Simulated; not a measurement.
## Run report: C₂H₆OSi, molecular dynamics (part 1 of 2)

The run: molecular dynamics of C₂H₆OSi, SMILES C1C[SiH2]O1. Method and program: RKS BLYP-d3bj/def2-SVP.

The geometry comes from this level: PBE0-D4/def2-TZVP. Figures and captions count atoms from 1; the log counts them from 0 in places.

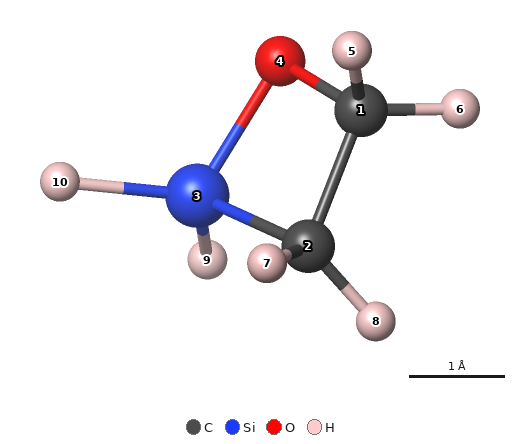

The starting structure (ball-and-stick view, seen at a tilt; atoms are numbered from 1 in the order of the input).

**The input**
```yaml
crystal:
  periodic: [false, false, false]
  atoms:
    - {symbol: C, position_ang: [-0.816361, 0.556046, -0.533568]}
    - {symbol: C, position_ang: [-0.349833, -0.851929, -0.093806]}
    - {symbol: Si, position_ang: [1.099258, 0.112625, 0.597341]}
    - {symbol: O, position_ang: [0.255773, 1.398911, -0.046000]}
    - {symbol: H, position_ang: [-0.901363, 0.665270, -1.617775]}
    - {symbol: H, position_ang: [-1.759028, 0.862702, -0.072993]}
    - {symbol: H, position_ang: [-0.144689, -1.532032, -0.919143]}
    - {symbol: H, position_ang: [-1.011119, -1.339477, 0.620825]}
    - {symbol: H, position_ang: [1.267290, 0.173667, 2.074962]}
    - {symbol: H, position_ang: [2.443173, -0.096981, -0.006842]}
basis:
  gaussian: {orbitals: def2-SVP}
hamiltonian: {xc: {name: BLYP}, dispersion: d3bj}
md: {timestep: 0.5 fs, n_steps: 20, ensemble: nvt_nose_hoover, temperature: 500, initial_velocities: maxwell_boltzmann, seed: 402}
```

Launched with:
```bash
dft run in.yaml --threads 2 --pin off --events-out ev --progress --plain --max-ram 4352MiB
```

**The program's output**
```
Functional definition: BLYP
  name "BLYP"
  cite "Becke, Phys. Rev. A 38, 3098 (1988) doi:10.1103/PhysRevA.38.3098"
  cite "Lee, Yang & Parr, Phys. Rev. B 37, 785 (1988) doi:10.1103/PhysRevB.37.785"
  parameter beta = 0.0042
  parameter a = 0.04918
  parameter b = 0.132
  parameter c = 0.2533
  parameter d = 0.349
  exchange = b88_x(beta = beta)
  correlation = lyp_c(a = a, b = b, c = c, d = d)
1003 factors; their error is unknown
mean field evaluation 1: about -12078.8177 eV, gradient 6.6e1 eV
mean field evaluation 2: about -12048.3837 eV, gradient 1.3e2 eV
mean field evaluation 4: about -12088.5490 eV, gradient 1.3e1 eV
mean field evaluation 8: about -12088.8710 eV, gradient 1.5e-1 eV
mean field evaluation 16: about -12088.8062 eV, gradient 1.4e-4 eV
mean field -12088.80620481 eV, -444.2554339398 hartree, gradient 4.9e-5 eV, S^2 0.000000; 0 other end points of the search recorded, 0 dependent functions left out
the calculation of the forces begins
reference -12088.80651270 eV, -444.2554452545 hartree; 20, 20 occupied and 70, 70 virtual orbitals, 1003 factors
md step     0: t =     0.00 fs  T =   500.0 K  F+E_penalty+E_count = -12089.21944769 eV  E_kin = 0.517040 eV  conserved = -12088.70240769 eV  (27 SCF iters)
these checks for a lower state are left out or cut short: starts, cluster_reference, orbital_swaps, neighbouring_geometries, increment
1003 factors; their error is unknown
mean field -12088.78783895 eV, -444.2547590068 hartree, gradient 2.4e-5 eV, S^2 0.000000; 0 other end points of the search recorded, 0 dependent functions left out
[... from here on the field's lines of each further geometry are left out, up to the last ...]
md step     1: t =     0.50 fs  T =   482.8 K  F+E_penalty+E_count = -12089.20132921 eV  E_kin = 0.499243 eV  conserved = -12088.70208603 eV  (31 SCF iters)
md step     2: t =     1.00 fs  T =   448.5 K  F+E_penalty+E_count = -12089.16518915 eV  E_kin = 0.463800 eV  conserved = -12088.70139059 eV  (31 SCF iters)
md step     3: t =     1.50 fs  T =   407.5 K  F+E_penalty+E_count = -12089.12200855 eV  E_kin = 0.421422 eV  conserved = -12088.70059055 eV  (31 SCF iters)
md step     4: t =     2.00 fs  T =   371.6 K  F+E_penalty+E_count = -12089.08423867 eV  E_kin = 0.384231 eV  conserved = -12088.70001905 eV  (31 SCF iters)
md step     5: t =     2.50 fs  T =   349.0 K  F+E_penalty+E_count = -12089.06076903 eV  E_kin = 0.360904 eV  conserved = -12088.69988718 eV  (31 SCF iters)
md step     6: t =     3.00 fs  T =   342.0 K  F+E_penalty+E_count = -12089.05374081 eV  E_kin = 0.353612 eV  conserved = -12088.70016593 eV  (31 SCF iters)
md step     7: t =     3.50 fs  T =   346.5 K  F+E_penalty+E_count = -12089.05890558 eV  E_kin = 0.358324 eV  conserved = -12088.70064091 eV  (31 SCF iters)
md step     8: t =     4.00 fs  T =   355.7 K  F+E_penalty+E_count = -12089.06877489 eV  E_kin = 0.367783 eV  conserved = -12088.70107766 eV  (30 SCF iters)
md step     9: t =     4.50 fs  T =   362.6 K  F+E_penalty+E_count = -12089.07618766 eV  E_kin = 0.374959 eV  conserved = -12088.70134777 eV  (31 SCF iters)
md step    10: t =     5.00 fs  T =   362.8 K  F+E_penalty+E_count = -12089.07640488 eV  E_kin = 0.375120 eV  conserved = -12088.70144266 eV  (30 SCF iters)
md step    11: t =     5.50 fs  T =   354.1 K  F+E_penalty+E_count = -12089.06742739 eV  E_kin = 0.366214 eV  conserved = -12088.70141469 eV  (31 SCF iters)
md step    12: t =     6.00 fs  T =   336.8 K  F+E_penalty+E_count = -12089.04933643 eV  E_kin = 0.348272 eV  conserved = -12088.70131308 eV  (30 SCF iters)
md step    13: t =     6.50 fs  T =   312.1 K  F+E_penalty+E_count = -12089.02359239 eV  E_kin = 0.322738 eV  conserved = -12088.70115322 eV  (32 SCF iters)
md step    14: t =     7.00 fs  T =   282.6 K  F+E_penalty+E_count = -12088.99277706 eV  E_kin = 0.292205 eV  conserved = -12088.70092164 eV  (31 SCF iters)
md step    15: t =     7.50 fs  T =   251.9 K  F+E_penalty+E_count = -12088.96070751 eV  E_kin = 0.260498 eV  conserved = -12088.70061224 eV  (31 SCF iters)
md step    16: t =     8.00 fs  T =   224.9 K  F+E_penalty+E_count = -12088.93240098 eV  E_kin = 0.232585 eV  conserved = -12088.70027091 eV  (31 SCF iters)
md step    17: t =     8.50 fs  T =   206.7 K  F+E_penalty+E_count = -12088.91325990 eV  E_kin = 0.213756 eV  conserved = -12088.70001282 eV  (29 SCF iters)
md step    18: t =     9.00 fs  T =   201.0 K  F+E_penalty+E_count = -12088.90728016 eV  E_kin = 0.207869 eV  conserved = -12088.69997684 eV  (32 SCF iters)
md step    19: t =     9.50 fs  T =   208.3 K  F+E_penalty+E_count = -12088.91498009 eV  E_kin = 0.215376 eV  conserved = -12088.70023391 eV  (32 SCF iters)
the calculation of the forces begins
reference -12088.52762196 eV, -444.2451962088 hartree; 20, 20 occupied and 70, 70 virtual orbitals, 1003 factors
1003 factors; their error is unknown
mean field evaluation 192: about -12088.5273 eV, gradient 2.6e-2 eV
mean field -12088.52730952 eV, -444.2451847266 hartree, gradient 2.8e-5 eV, S^2 0.000000; 1 other end points of the search recorded, 0 dependent functions left out
the calculation of the forces begins
reference -12088.52762196 eV, -444.2451962088 hartree; 20, 20 occupied and 70, 70 virtual orbitals, 1003 factors
md step    20: t =    10.00 fs  T =   224.7 K  F+E_penalty+E_count = -12088.93239617 eV  E_kin = 0.232380 eV  conserved = -12088.70071917 eV  (29 SCF iters)
```

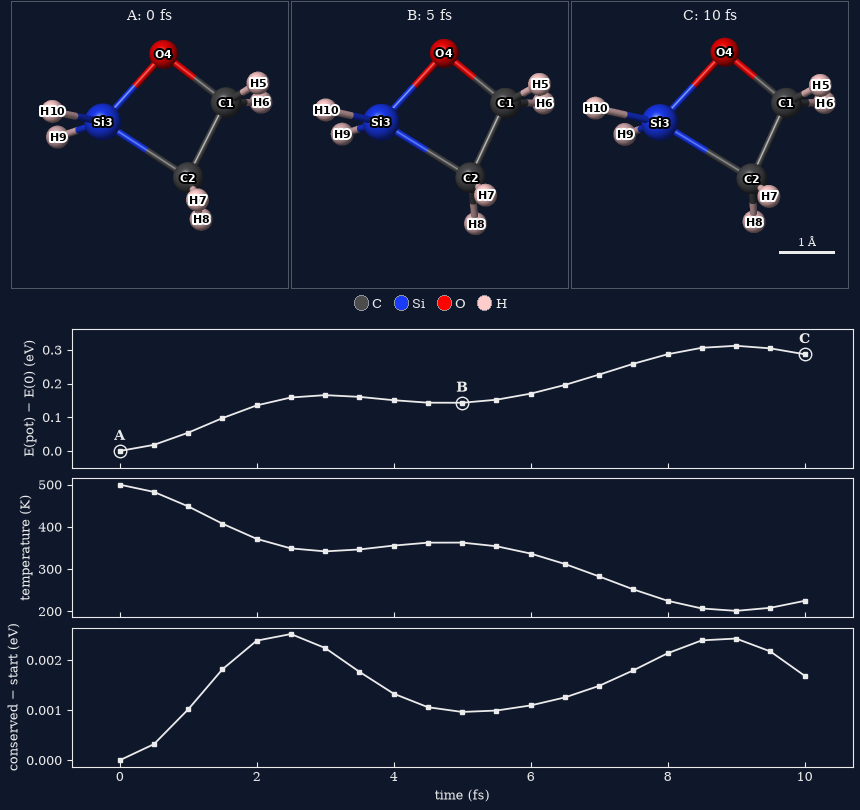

Frames of the molecular dynamics (ball-and-stick, seen at a tilt) above the curves, on which the letters mark them. The trajectory kept here has 21 frames over 10 fs. The temperature starts at 500 K, ranges from 201 to 500 K and averages 270 K over the second half. The potential energy ends 0.287 eV above its first value. The conserved quantity stays within 0.0025 eV. After an unweighted best fit of the last frame on the first, the root-mean-square displacement is 0.14 Å, and H10 has moved furthest (0.28 Å).

```
Total energy: -12088.93270861 eV, -444.2600828687 hartree
Atom 0 at    -0.834229     0.548783    -0.523736 Å, force    -0.816583     0.751345    -0.967075 eV/Å
Atom 1 at    -0.414233    -0.870677    -0.119272 Å, force     2.163757     1.124146    -0.553412 eV/Å
Atom 2 at     1.149412     0.096177     0.610387 Å, force    -0.125008     0.760826    -0.009909 eV/Å
Atom 3 at     0.236282     1.438841    -0.065657 Å, force     0.358974    -1.085869     0.077665 eV/Å
Atom 4 at    -0.936239     0.613339    -1.663348 Å, force     0.104222     0.060700     0.884568 eV/Å
Atom 5 at    -1.819992     0.856334    -0.105393 Å, force     0.104958     0.133833     0.102333 eV/Å
Atom 6 at    -0.321339    -1.461790    -1.026980 Å, force     0.310090    -0.744357    -0.187669 eV/Å
Atom 7 at    -0.895912    -1.396979     0.667046 Å, force    -1.141932    -0.600526     1.006627 eV/Å
Atom 8 at     1.083465     0.278369     2.135267 Å, force     0.193388    -0.386426    -0.462938 eV/Å
Atom 9 at     2.676541    -0.021684     0.207247 Å, force    -1.151866    -0.013673     0.109811 eV/Å
Dipole moment:    -0.073854    -0.414299    -0.026173 e Å
```

**Trajectory as extended XYZ (Å, eV, eV/Å), 21 frames, from step=0 to step=20**
```
10
Properties=species:S:1:pos:R:3:forces:R:3 step=0 time_fs=0.0 energy=-12089.21945 temperature=500.0
C    -0.8164    0.5560   -0.5336   -0.1466  -0.0107  -0.0830
C    -0.3498   -0.8519   -0.0938   -0.0270  -0.0712  -0.0031
Si    1.0993    0.1126    0.5973    0.9838  -0.5773   0.6295
O     0.2558    1.3989   -0.0460   -0.1374   1.2260  -0.2398
H    -0.9014    0.6653   -1.6178   -0.1271   0.0453  -0.6044
H    -1.7590    0.8627   -0.0730   -0.5701   0.1454   0.1916
H    -0.1447   -1.5320   -0.9191    0.1050  -0.3834  -0.4236
H    -1.0111   -1.3395    0.6208   -0.3427  -0.2842   0.3741
H     1.2673    0.1737    2.0750    0.0289  -0.0218   0.2613
H     2.4432   -0.0970   -0.0068    0.2333  -0.0683  -0.1025
10
Properties=species:S:1:pos:R:3:forces:R:3 step=1 time_fs=0.5 energy=-12089.20133 temperature=482.8
C    -0.8156    0.5546   -0.5338   -0.0847  -0.0325   0.4542
C    -0.3538   -0.8512   -0.0959   -0.1390  -0.2703   0.3428
Si    1.1021    0.1117    0.5976    0.6119  -0.4467   0.6057
O     0.2546    1.4004   -0.0468   -0.0683   1.1189  -0.2204
H    -0.9026    0.6610   -1.6010   -0.1422   0.0963  -1.2077
H    -1.7561    0.8584   -0.0788   -0.7137   0.2104   0.2920
H    -0.1552   -1.5199   -0.9309    0.1120  -0.4583  -0.3993
H    -1.0086   -1.3504    0.6387   -0.0872  -0.0572   0.0106
H     1.2566    0.1830    2.0717    0.0381  -0.0456   0.3467
H     2.4392   -0.0892    0.0126    0.4731  -0.1149  -0.2247
10
Properties=species:S:1:pos:R:3:forces:R:3 step=2 time_fs=1.0 energy=-12089.16519 temperature=448.5
C    -0.8149    0.5531   -0.5340   -0.0669  -0.0259   0.9610
C    -0.3578   -0.8505   -0.0980   -0.2142  -0.4943   0.6325
Si    1.1049    0.1108    0.5979    0.2464  -0.3186   0.5891
O     0.2534    1.4021   -0.0476   -0.0053   1.0037  -0.2033
H    -0.9042    0.6570   -1.5872   -0.1560   0.1412  -1.7506
H    -1.7550    0.8547   -0.0838   -0.8047   0.2587   0.3648
H    -0.1655   -1.5089   -0.9436    0.1086  -0.4982  -0.3304
H    -1.0063   -1.3615    0.6567    0.1409   0.1600  -0.3410
H     1.2460    0.1923    2.0692    0.0448  -0.0688   0.4165
H     2.4364   -0.0816    0.0314    0.7063  -0.1578  -0.3386
10
Properties=species:S:1:pos:R:3:forces:R:3 step=3 time_fs=1.5 energy=-12089.12201 temperature=407.5
C    -0.8141    0.5517   -0.5339   -0.1083   0.0195   1.3570
C    -0.3619   -0.8500   -0.0999   -0.2388  -0.7249   0.8441
Si    1.1078    0.1098    0.5983   -0.0949  -0.1966   0.5771
O     0.2522    1.4039   -0.0485    0.0504   0.8810  -0.1881
H    -0.9062    0.6532   -1.5776   -0.1633   0.1727  -2.1485
H    -1.7557    0.8515   -0.0880   -0.8322   0.2868   0.4040
H    -0.1755   -1.4991   -0.9570    0.0968  -0.5046  -0.2188
H    -1.0036   -1.3723    0.6738    0.3248   0.3524  -0.6557
H     1.2356    0.2014    2.0678    0.0493  -0.0917   0.4664
H     2.4353   -0.0745    0.0495    0.9162  -0.1945  -0.4375
10
Properties=species:S:1:pos:R:3:forces:R:3 step=4 time_fs=2.0 energy=-12089.08424 temperature=371.6
C    -0.8134    0.5502   -0.5336   -0.2178   0.1096   1.5696
C    -0.3660   -0.8495   -0.1017   -0.2100  -0.9464   0.9705
Si    1.1107    0.1088    0.5987   -0.3939  -0.0838   0.5665
O     0.2511    1.4059   -0.0493    0.0979   0.7515  -0.1743
H    -0.9086    0.6500   -1.5730   -0.1580   0.1845  -2.3281
H    -1.7585    0.8491   -0.0913   -0.7925   0.2937   0.4072
H    -0.1852   -1.4904   -0.9710    0.0796  -0.4829  -0.0717
H    -1.0002   -1.3821    0.6893    0.4575   0.5110  -0.9184
H     1.2252    0.2102    2.0674    0.0520  -0.1144   0.4934
H     2.4364   -0.0678    0.0664    1.0853  -0.2227  -0.5146
10
Properties=species:S:1:pos:R:3:forces:R:3 step=5 time_fs=2.5 energy=-12089.06077 temperature=349.0
C    -0.8128    0.5487   -0.5330   -0.3941   0.2437   1.5593
C    -0.3702   -0.8493   -0.1032   -0.1318  -1.1452   1.0155
Si    1.1135    0.1078    0.5992   -0.6341   0.0179   0.5540
O     0.2499    1.4080   -0.0502    0.1370   0.6161  -0.1615
H    -0.9113    0.6471   -1.5741   -0.1363   0.1745  -2.2535
H    -1.7631    0.8473   -0.0935   -0.6900   0.2809   0.3768
H    -0.1948   -1.4830   -0.9852    0.0602  -0.4411   0.0995
H    -0.9956   -1.3908    0.7027    0.5380   0.6316  -1.1213
H     1.2150    0.2188    2.0683    0.0536  -0.1373   0.4960
H     2.4401   -0.0616    0.0822    1.1975  -0.2410  -0.5648
10
Properties=species:S:1:pos:R:3:forces:R:3 step=6 time_fs=3.0 energy=-12089.05374 temperature=342.0
C    -0.8122    0.5474   -0.5321   -0.6253   0.4129   1.3360
C    -0.3744   -0.8493   -0.1046   -0.0112  -1.3091   0.9891
Si    1.1163    0.1068    0.5997   -0.8037   0.1074   0.5365
O     0.2488    1.4102   -0.0512    0.1677   0.4762  -0.1492
H    -0.9144    0.6447   -1.5806   -0.0980   0.1451  -1.9406
H    -1.7694    0.8462   -0.0949   -0.5361   0.2520   0.3187
H    -0.2042   -1.4766   -0.9992    0.0417  -0.3880   0.2816
H    -0.9898   -1.3979    0.7133    0.5689   0.7126  -1.2607
H     1.2049    0.2271    2.0703    0.0548  -0.1605   0.4740
H     2.4467   -0.0560    0.0966    1.2411  -0.2485  -0.5852
```

Cost: the run behind this (10 atoms in its input) took 27 s (wall time) on 2 threads of Arm Neoverse V2. The host was shared with other jobs. The program was a development build.
